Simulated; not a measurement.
# ZrIrSi seen along its three axes

ZrIrSi (space group Pnma, No. 62); a = 6.549 Å, b = 3.954 Å and c = 7.380 Å. This is the relaxed structure, by r²SCAN with rVV10 dispersion.

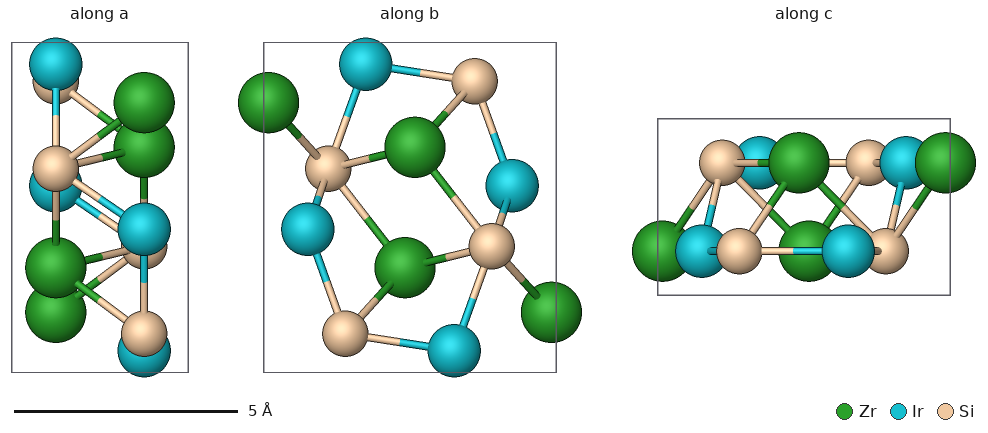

All three outlines are rectangles: b and c (3.95 by 7.38 Å) down a, a and c (6.55 by 7.38 Å) down b and a and b (6.55 by 3.95 Å) down c.

Run time: 3.8 min on 4 threads of Arm Neoverse V1, shared host (cell relaxation, r2SCAN+rVV10, ZrSiIr, 12 atoms, k-mesh 6×8×4, cutoff 500 eV).
